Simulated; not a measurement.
# BeSe: what strain does to the gap

BeSe in the cubic space group F4̄3m, with a = 5.162 Å. The plane perpendicular to [111] was stretched or squeezed and the cell left free along [111], as in a thin film on a substrate; bands by the unnamed code with r²SCAN. The gap is that between the band edges, searched over the whole zone.

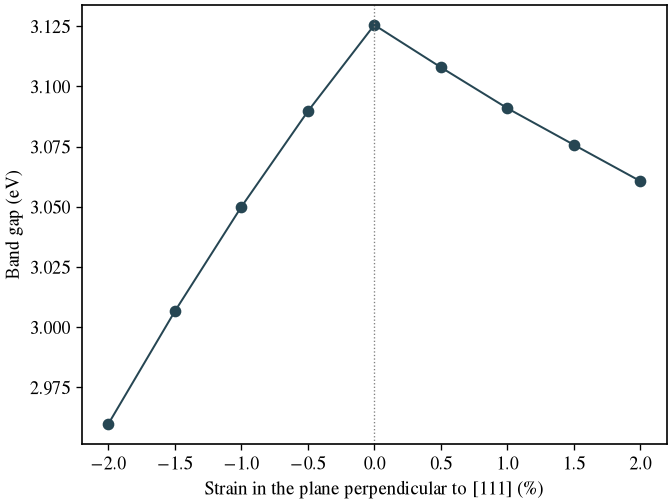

Strain of either sign narrows the gap from its 3.13 eV at rest: compression by 72 meV per percent, stretching by 35 meV per percent, taken from the steps next to rest. The kink at zero comes from the cubic symmetry: levels that coincide at rest part under strain, and one of them always moves into the gap. Gaps from r²SCAN tend to fall short of measured ones. Spin–orbit coupling is left out.

Unless a measurement is named, the values are calculated.

Measured cost of this study's runs, whether or not they are used above (unnamed code, r2SCAN, BeSe, 2 atoms, k-mesh 6×6×6, cutoff 500 eV), all on 4 threads of Arm Neoverse V2, shared host:

| run | dense mesh | runs | wall time |
| --- | --- | --- | --- |
| SCF | – | 2 | 0.75 to 0.79 s each |
| cell relaxation | – | 2 | 1.4 to 3.1 s each |
| SCF, dense-mesh levels and bands, from a saved state | 14×14×14 | 1 | 2.4 s |
| SCF and states at listed k-points, from a saved state | – | 9 | 2 to 2.5 s each |
| relaxation of atoms | – | 13 | 4 to 7.1 s each |
| SCF, dense-mesh levels and bands, from a saved state | 12×12×12 | 8 | 3.9 to 4 s each |

Each time is that of one step. Some steps read the files of earlier runs, which need not all be listed here.
